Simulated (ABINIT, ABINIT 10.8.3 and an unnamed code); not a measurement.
# K2H6Pt (Fm-3m): one GW calculation in two programs

Wanted: a cross-check of GW on K2H6Pt (Fm-3m) between programs and kinds of potentials.

Method: LDA and many-body steps on it, plane waves, in ABINIT 10.8.3 and the unnamed code.

### 1. The structure

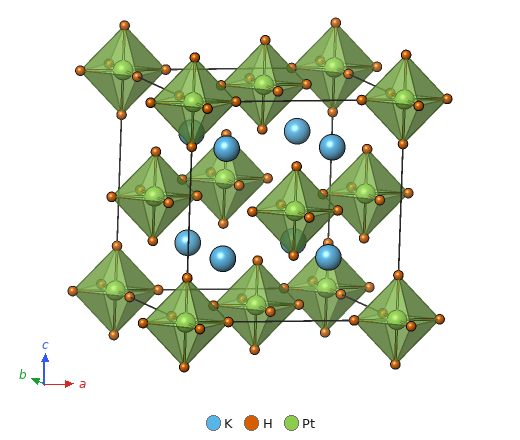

The cell as given, slightly off an axis (potassium blue, hydrogen orange, platinum green). This picture shows the conventional cell, with its axes. Some periodic images of atoms are drawn too.

The cell and positions are those that the Materials Project relaxed with its own functionals (PBE, PBE+U or r2SCAN), kept fixed. Spin-orbit coupling is left out unless a step names it.

### 2. Empty states on the mesh, 2×2×2 mesh, 260 bands

This step: ABINIT 10.8.3; DFT, LDA, plane waves, norm-conserving pseudopotentials.

The sums over transitions need many empty states on a uniform mesh; this step solves for them.

The input, run.abi:

```
acell 3*1.0 Angstrom
rprim 
  0.000000000000 4.060020550000 4.060020550000
  4.060020550000 0.000000000000 4.060020550000
  4.060020550000 4.060020550000 0.000000000000
ntypat 3
znucl 19 1 78
natom 9
typat 1 1 2 2 2 2 2 2 3
xred 
  0.750000000000 0.750000000000 0.750000000000
  0.250000000000 0.250000000000 0.250000000000
  0.797862200000 0.797862200000 0.202137800000
  0.202137800000 0.797862200000 0.202137800000
  0.797862200000 0.202137800000 0.202137800000
  0.202137800000 0.202137800000 0.797862200000
  0.797862200000 0.202137800000 0.797862200000
  0.202137800000 0.797862200000 0.797862200000
  0.000000000000 0.000000000000 0.000000000000
pp_dirpath "pseudos"
pseudos "K.upf, H.upf, Pt.upf"
ecut 34
ngkpt 2 2 2
nshiftk 1
shiftk 0 0 0
kptopt 1
chksymbreak 0
iscf -2
irdden 1
istwfk *1
nband 260
nbdbuf 22
tolwfr 1e-09
nstep 60
prtvol 0
indata_prefix "in"
outdata_prefix "out"
tmpdata_prefix "tmp"
```

The run is started by

```bash
> OMP_NUM_THREADS=1 mpirun -n 4 abinit run.abi > log
```

Numbers of over 12 decimals in the logs are rounded to 6 here.

Output:

```text
.Version 10.8.3 of ABINIT. v10.8.2 released Aug 2026.

 Symmetries : space group Fm -3 m (#225); Bravais cF (face-center cubic)
[... echo of the input left out ...]
== DATASET  1 ==================================================================
-   mpi_nproc: 4, omp_nthreads: 1 (-1 if OMP is not activated)
-    --> not optimal distribution: autoparal keyword recommended in input file <--

--- !DatasetInfo
iteration_state: {dtset: 1, }
dimensions: {natom: 9, nkpt: 3, mband: 260, nsppol: 1, nspinor: 1, nspden: 1, mpw: 8609, }
cutoff_energies: {ecut:  34.0, pawecutdg:  -1.0, }
[...]
2.78875    2.78875    2.83249    2.83249    2.83249    2.83558    2.84195    2.86160
   2.86160    2.86160    2.88113    2.88810    2.88811    2.88818    2.90726    2.90777
   2.91621    2.91713    2.92825    2.92988
 prteigrs : prtvol=0 or 1, do not print more k-points.

== END DATASET(S) ==============================================================
================================================================================

 -outvars: echo values of variables after computation  --------
            nband         260
             nkpt           3
          spgroup         225
 [... the other variables as echoed above ...]

 Calculation completed.
```

It took 2.8 min on 4 MPI ranks of Arm Neoverse V1, shared host; peak memory 0.45 GiB; 11 min of CPU time.

Numbers from this step:

| Property | Result |
| --- | --- |
| gap | 3.719 eV |
| k of the valence top | 0.5, 0, 0 |
| k of the conduction bottom | 0.5, 0.5, 0 |
| least direct gap | 3.838 eV |
| k points computed | 3 |
| lowest point of the top converged band, above the valence top | 74.7282 eV |

On this mesh the gap is 3.719 eV.

The density comes from a self-consistent run that is not shown.

### 3. Screening, 2×2×2 mesh, 109 bands, screening to 114.3 eV

The RPA dielectric matrix is built and inverted for each q.

This step: RPA screening on LDA, plane waves, norm-conserving pseudopotentials.

Changes to run.abi since step 2:

```diff
@@ -27,10 +27,11 @@
 chksymbreak 0
-iscf -2
-irdden 1
 istwfk *1
-nband 260
-nbdbuf 22
-tolwfr 1e-09
-nstep 60
-prtvol 0
+occopt 1
+irdwfk 1
+optdriver 3
+nband 109
+ecuteps 4.2
+inclvkb 2
+awtr 1
+symchi 1
 indata_prefix "in"
```

Output:

```text
.Version 10.8.3 of ABINIT. v10.8.2 released Aug 2026.

 Symmetries : space group Fm -3 m (#225); Bravais cF (face-center cubic)
[... echo of the input left out ...]
== DATASET  1 ==================================================================
-   mpi_nproc: 4, omp_nthreads: 1 (-1 if OMP is not activated)

--- !DatasetInfo
iteration_state: {dtset: 1, }
dimensions: {natom: 9, nkpt: 3, mband: 109, nsppol: 1, nspinor: 1, nspden: 1, mpw: 8609, }
cutoff_energies: {ecut:  34.0, pawecutdg:  -1.0, }
electrons: {nelect:   4.20000000E+01, charge:   0.00000000E+00, occopt:   1.00000000E+00, tsmear:   1.00000000E-02, }

 SCREENING: Calculation of the susceptibility and dielectric matrices

 Based on a program developped by R.W. Godby, V. Olevano, G. Onida, and L. Reining.
 Incorporated in ABINIT by V. Olevano, G.-M. Rignanese, and M. Torrent.
.Using double precision arithmetic ; gwpc =  8

[... cell and pseudopotentials left out ...]
--------------------------------------------------------------------------------

 ==== K-mesh for the wavefunctions ====
 Number of points in the irreducible wedge :     3
[... list of points left out ...]
 Together with 48 symmetry operations and time-reversal symmetry
 yields     8 points in the full Brillouin Zone.

 ==== Q-mesh for the screening function ====
 Number of points in the irreducible wedge :     3
[... list of points left out ...]
 Together with 48 symmetry operations and time-reversal symmetry
 yields     8 points in the full Brillouin Zone.

 setmesh: FFT mesh size selected  =    40x   40x   40
          total number of points  =        64000

 vcoul_init : cutoff-mode = AUXILIARY_FUNCTION
 q-points for optical limit:   1
     1)      0.000010    0.000020    0.000030

- screening: taking advantage of time-reversal symmetry
- Maximum band index for partially occupied states nbvw = 21
- Remaining bands to be divided among processors   nbcw = 88
- Number of bands treated by each node ~22

 Number of electrons calculated from density =   42.0000; Expected =   42.0000
 average of density, n =  0.046498
 r_s =    1.7251
 omega_plasma =   20.8005 [eV]

 calculating chi0 at frequencies [eV] :
  1    0.000000E+00    0.000000E+00
  2    0.000000E+00    2.080054E+01

--------------------------------------------------------------------------------
  q-point number  1        q = ( 0.000000, 0.000000, 0.000000) [r.l.u.]
--------------------------------------------------------------------------------
[... chi0 elements left out ...]
 For q-point:  0.000010 0.000020 0.000030
  dielectric constant =   3.0019
  dielectric constant without local fields =   3.8678

  Average fulfillment of the sum rule on Im[epsilon] for q-point    1 :     56.48  [%]
[... wings left out ...]
  q-point number  2        q = ( 0.500000, 0.000000, 0.000000) [r.l.u.]
--------------------------------------------------------------------------------
[... chi0 elements left out ...]
  Average fulfillment of the sum rule on Im[epsilon] for q-point    2 :     63.41  [%]

 [... 1 further q-points ...]
```

Run time: 19 s. Hardware: 4 MPI ranks; peak memory 1.5 GiB.

Numbers from this step:

```yaml
eps_infinity_with_local_fields_on_this_mesh_along_the_program_s_q_direction: 3.002
the_same_without_local_fields: 3.868
plasma_frequency: 20.80 eV
plane_waves_in_the_screening_matrix: 339
```

Local fields lower ε∞ by 22 %. On a Γ-centred mesh this coarse the value itself is usually too large, while a short band sum pulls it down.

### 4. ABINIT, norm-conserving, Godby-Needs plasmon pole

The self-energy is evaluated for the states that the input lists, and the levels follow from it, in one-shot runs by the linearised quasiparticle equation.

This step: G0W0 on LDA, plane waves, norm-conserving pseudopotentials.

Changes to run.abi since step 3:

```diff
@@ -30,8 +30,19 @@
 irdwfk 1
-optdriver 3
+optdriver 4
 nband 109
+gwcalctyp 0
+ecutsigx 34
+symsigma 1
+nkptgw 3
+kptgw 
+  0.5000000000 0.0000000000 0.0000000000
+  0.5000000000 0.5000000000 0.0000000000
+  0.0000000000 0.0000000000 0.0000000000
+bdgw 
+  20 23
+  20 23
+  19 24
 ecuteps 4.2
-inclvkb 2
-awtr 1
-symchi 1
+irdscr 1
+ppmodel 1
 indata_prefix "in"
```

Output:

```text
.Version 10.8.3 of ABINIT. v10.8.2 released Aug 2026.

 Symmetries : space group Fm -3 m (#225); Bravais cF (face-center cubic)
[... echo of the input left out ...]
== DATASET  1 ==================================================================
-   mpi_nproc: 4, omp_nthreads: 1 (-1 if OMP is not activated)

--- !DatasetInfo
iteration_state: {dtset: 1, }
dimensions: {natom: 9, nkpt: 3, mband: 109, nsppol: 1, nspinor: 1, nspden: 1, mpw: 8609, }
cutoff_energies: {ecut:  34.0, pawecutdg:  -1.0, }
electrons: {nelect:   4.20000000E+01, charge:   0.00000000E+00, occopt:   1.00000000E+00, tsmear:   1.00000000E-02, }

 SIGMA: Calculation of the GW corrections

 Based on a program developped by R.W. Godby, V. Olevano, G. Onida, and L. Reining.
 Incorporated in ABINIT by V. Olevano, G.-M. Rignanese, and M. Torrent.
.Using double precision arithmetic ; gwpc =  8

[... cell and pseudopotentials left out ...]
--------------------------------------------------------------------------------

 ==== K-mesh for the wavefunctions ====
 Number of points in the irreducible wedge :     3
[... list of points left out ...]
 Together with 48 symmetry operations and time-reversal symmetry
 yields     8 points in the full Brillouin Zone.

 ==== Q-mesh for screening function ====
 Number of points in the irreducible wedge :     3
[... list of points left out ...]
 Together with 48 symmetry operations and time-reversal symmetry
 yields     8 points in the full Brillouin Zone.

 vcoul_init : cutoff-mode = AUXILIARY_FUNCTION
 q-points for optical limit:   1
     1)      0.000010    0.000020    0.000030
 setmesh: FFT mesh size selected  =    60x   60x   60
          total number of points  =       216000

 Number of electrons calculated from density =   42.0000; Expected =   42.0000
 average of density, n =  0.046498
 r_s =    1.7251
 omega_plasma =   20.8005 [eV]

 === KS Band Gaps ===
  >>>> For spin  1
   Minimum direct gap =   3.8383 [eV], located at k-point      :   0.5000  0.5000  0.0000
   Fundamental gap    =   3.7189 [eV], Top of valence bands at :   0.5000  0.0000  0.0000
                                       Bottom of conduction at :   0.5000  0.5000  0.0000
 SIGMA fundamental parameters:
 PLASMON POLE MODEL  1
 number of plane-waves for SigmaX                 8609
 number of plane-waves for SigmaC and W            339
 number of plane-waves for wavefunctions          8609
 number of bands                                   109
 number of independent spin polarizations            1
 number of spinorial components                      1
 number of k-points in IBZ                           3
 number of q-points in IBZ                           3
 number of symmetry operations                      48
 number of k-points in BZ                            8
 number of q-points in BZ                            8
 number of frequencies for dSigma/dE                 9
 frequency step for dSigma/dE [eV]                0.25
 number of omega for Sigma on real axis              0
 max omega for Sigma on real axis  [eV]           0.00
 zcut for avoiding poles [eV]                     0.10

 EPSILON^-1 parameters (SCR file):
 dimension of the eps^-1 matrix on file            339
 dimension of the eps^-1 matrix used               339
 number of plane-waves for wavefunctions          8609
 number of bands                                   109
 number of q-points in IBZ                           3
 number of frequencies                               2
 number of real frequencies                          1
 number of imag frequencies                          1

 matrix elements of self-energy operator (all in [eV])

 Perturbative Calculation

--- !SelfEnergy_ee
iteration_state: {dtset: 1, }
kpoint     : [   0.500,    0.000,    0.000, ]
spin       : 1
KS_gap     :    5.469
QP_gap     :    8.148
Delta_QP_KS:    2.679
data: !SigmaeeData |
     Band     E0 <VxcDFT>   SigX SigC(E0)      Z dSigC/dE  Sig(E)    E-E0       E
       20   0.204 -11.659 -14.635   1.861   0.822  -0.217 -12.576  -0.917  -0.713
       21   0.204 -11.659 -14.635   1.861   0.822  -0.217 -12.576  -0.917  -0.713
       22   5.673 -11.930  -7.508  -2.332   0.843  -0.186 -10.169   1.762   7.435
       23   5.673 -11.930  -7.508  -2.332   0.843  -0.186 -10.169   1.762   7.435

--- !SelfEnergy_ee
iteration_state: {dtset: 1, }
kpoint     : [   0.500,    0.500,    0.000, ]
spin       : 1
KS_gap     :    3.838
QP_gap     :    6.234
Delta_QP_KS:    2.396
data: !SigmaeeData |
     Band     E0 <VxcDFT>   SigX SigC(E0)      Z dSigC/dE  Sig(E)    E-E0       E
       20   0.084 -11.595 -14.627   1.857   0.822  -0.217 -12.561  -0.966  -0.881
       21   0.084 -11.595 -14.627   1.857   0.822  -0.217 -12.561  -0.966  -0.881
[...]
--- !SelfEnergy_ee
iteration_state: {dtset: 1, }
kpoint     : [   0.000,    0.000,    0.000, ]
spin       : 1
KS_gap     :    5.219
QP_gap     :    7.450
Delta_QP_KS:    2.232
data: !SigmaeeData |
     Band     E0 <VxcDFT>   SigX SigC(E0)      Z dSigC/dE  Sig(E)    E-E0       E
[...]
22   5.180  -7.814  -3.498  -2.796   0.859  -0.164  -6.507   1.307   6.486
       23   6.121 -12.607  -7.789  -2.421   0.842  -0.187 -10.588   2.019   8.140
       24   6.121 -12.607  -7.789  -2.421   0.842  -0.187 -10.588   2.019   8.140

 New Fermi energy :        8.683446E-02 Ha ,    2.362886E+00 eV

 === QP Band Gaps ===
  >>>> For spin  1
   Minimum direct gap =   6.2344 [eV], located at k-point      :   0.5000  0.5000  0.0000
   Fundamental gap    =   6.0662 [eV], Top of valence bands at :   0.5000  0.0000  0.0000
                                       Bottom of conduction at :   0.5000  0.5000  0.0000

== END DATASET(S) ==============================================================
================================================================================

 -outvars: echo values of variables after computation  --------
           etotal      0.0000000000E+00
            nband         109
             nkpt           3
          spgroup         225
 [... the other variables as echoed above ...]

 Calculation completed.
```

Run time: 14 s. Hardware: 4 MPI ranks; peak memory 1 GiB.

Numbers from this step:

| Item | Value |
| --- | --- |
| G0W0 gap on the points computed | 6.066 eV |
| starting gap on the mesh | 3.719 eV |
| k of the valence top | 0.5, 0, 0 |
| k of the conduction bottom | 0.5, 0.5, 0 |
| Z at the valence top | 0.822 |
| Z at the conduction bottom | 0.851 |
| least direct G0W0 gap on the computed points | 6.234 eV |

The gap on the mesh goes from 3.72 eV to 6.07 eV, a correction of +2.35 eV.

### 5. Screening, 2×2×2 mesh, 109 bands, screening to 114.3 eV

This step: RPA screening on LDA, plane waves, norm-conserving pseudopotentials.

Changes to run.abi since step 4:

```diff
@@ -30,19 +30,14 @@
 irdwfk 1
-optdriver 4
+optdriver 3
 nband 109
-gwcalctyp 0
-ecutsigx 34
-symsigma 1
-nkptgw 3
-kptgw 
-  0.5000000000 0.0000000000 0.0000000000
-  0.5000000000 0.5000000000 0.0000000000
-  0.0000000000 0.0000000000 0.0000000000
-bdgw 
-  20 23
-  20 23
-  19 24
 ecuteps 4.2
-irdscr 1
-ppmodel 1
+inclvkb 2
+awtr 1
+symchi 1
+gwcalctyp 2
+nfreqre 16
+freqremax 40 eV
+nfreqim 8
+spmeth 1
+nomegasf 120
 indata_prefix "in"
```

Output:

```text
.Version 10.8.3 of ABINIT. v10.8.2 released Aug 2026.

 Symmetries : space group Fm -3 m (#225); Bravais cF (face-center cubic)
[... echo of the input left out ...]
== DATASET  1 ==================================================================
-   mpi_nproc: 4, omp_nthreads: 1 (-1 if OMP is not activated)

--- !DatasetInfo
iteration_state: {dtset: 1, }
dimensions: {natom: 9, nkpt: 3, mband: 109, nsppol: 1, nspinor: 1, nspden: 1, mpw: 8609, }
cutoff_energies: {ecut:  34.0, pawecutdg:  -1.0, }
electrons: {nelect:   4.20000000E+01, charge:   0.00000000E+00, occopt:   1.00000000E+00, tsmear:   1.00000000E-02, }

 SCREENING: Calculation of the susceptibility and dielectric matrices

 Based on a program developped by R.W. Godby, V. Olevano, G. Onida, and L. Reining.
 Incorporated in ABINIT by V. Olevano, G.-M. Rignanese, and M. Torrent.
.Using double precision arithmetic ; gwpc =  8

[... cell and pseudopotentials left out ...]
--------------------------------------------------------------------------------

 ==== K-mesh for the wavefunctions ====
 Number of points in the irreducible wedge :     3
[... list of points left out ...]
 Together with 48 symmetry operations and time-reversal symmetry
 yields     8 points in the full Brillouin Zone.

 ==== Q-mesh for the screening function ====
 Number of points in the irreducible wedge :     3
[... list of points left out ...]
 Together with 48 symmetry operations and time-reversal symmetry
 yields     8 points in the full Brillouin Zone.

 setmesh: FFT mesh size selected  =    40x   40x   40
          total number of points  =        64000

 vcoul_init : cutoff-mode = AUXILIARY_FUNCTION
 q-points for optical limit:   1
     1)      0.000010    0.000020    0.000030

- screening: taking advantage of time-reversal symmetry
- Maximum band index for partially occupied states nbvw = 21
- Remaining bands to be divided among processors   nbcw = 88
- Number of bands treated by each node ~22

 Number of electrons calculated from density =   42.0000; Expected =   42.0000
 average of density, n =  0.046498
 r_s =    1.7251
 omega_plasma =   20.8005 [eV]

 calculating chi0 at frequencies [eV] :
  1    0.000000E+00    0.000000E+00
  2    2.666667E+00    0.000000E+00
  3    5.333333E+00    0.000000E+00
[...]
23    0.000000E+00    5.297535E+01
 24    0.000000E+00    7.458987E+01

--------------------------------------------------------------------------------
  q-point number  1        q = ( 0.000000, 0.000000, 0.000000) [r.l.u.]
--------------------------------------------------------------------------------
[... chi0 elements left out ...]
  [... further frequencies ...]

 No. of calculated frequencies >  15, stop printing
 For q-point:  0.000010 0.000020 0.000030
  dielectric constant =   3.0311
  dielectric constant without local fields =   3.9171

  Average fulfillment of the sum rule on Im[epsilon] for q-point    1 :     56.49  [%]
[... wings left out ...]
  q-point number  2        q = ( 0.500000, 0.000000, 0.000000) [r.l.u.]
--------------------------------------------------------------------------------
[... chi0 elements left out ...]
  [... further frequencies ...]

 No. of calculated frequencies >  15, stop printing
  Average fulfillment of the sum rule on Im[epsilon] for q-point    2 :     63.42  [%]

 [... 1 further q-points ...]
```

Wall time 25 s (4 MPI ranks); peak memory 2.3 GiB.

Numbers from this step:

| Item | Value |
| --- | --- |
| ε∞ with local fields, on this mesh, along the program's q direction | 3.031 |
| the same without local fields | 3.917 |
| plasma frequency | 20.80 eV |
| plane waves in the screening matrix | 339 |

[end of part 1 of 3]

[Paths, hosts, dates, memory and timing lines, banners, echoed tables and standing remarks are left out of the program output.]

[Logs are printed without paths, hosts, clocks, repeated set-up lines and the standing remarks that a program may print on its own settings, such as how far it seeks lower states.]

[Runs of the session that timed out or met a known fault of the program may be left out.]

[Hosts, paths, dates, database ids (printed as entryN), source tags and the programs' standing remarks are cut or masked in the printed files.]

[G0W0 gaps are taken among the corrected bands and points alone; a level outside them can change the order at an edge.]

[Where the unnamed code stands beside ABINIT at settings called matched, ABINIT's density can come from a denser mesh and the files from another edition; pairs whose starting gaps differed by over 0.03 eV were left out, so agreement reads better than it is.]
